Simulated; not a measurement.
# Bands of AgCl along high-symmetry lines

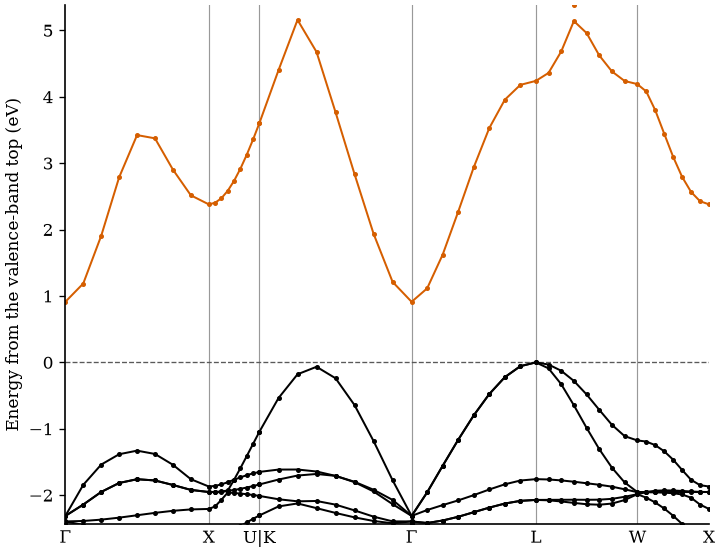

Chlorargyrite (AgCl) in the cubic space group Fm3̄m, with a = 5.549 Å. The plot shows bands computed with PBE (a plane-wave cutoff of 420 eV and 8 × 8 × 8 k-points). Dots are the computed points. Zero is the top of the valence band.

On the lines shown, the highest filled state is at L, the lowest empty one at Γ. The gap between them is 0.91 eV and indirect; the smallest vertical gap is 2.99 eV, between Γ and K (about 12 % of the way from Γ). Gaps from PBE tend to fall short of measured ones, often by a third or more. The run leaves out spin–orbit coupling, which splits some of these bands by up to a few tenths of an eV.

```
point  highest filled (eV)  lowest empty (eV)  difference (eV)
    Γ                −2.31               0.91             3.22
    X                −1.87               2.38             4.25
    U                −1.04               3.61             4.65
    K                −1.04               3.61             4.65
    L                 0.00               4.24             4.24
    W                −1.18               4.19             5.37
```

What the underlying runs cost (PBE, AgCl, 2 atoms, k-mesh 8×8×8, cutoff 420 eV), all on 4 threads of Arm Neoverse V2, shared host:

| run | dense mesh | wall time |
| --- | --- | --- |
| SCF | – | 0.54 s |
| SCF, dense-mesh levels and bands, from a saved state | 18×18×18 | 1.8 s |
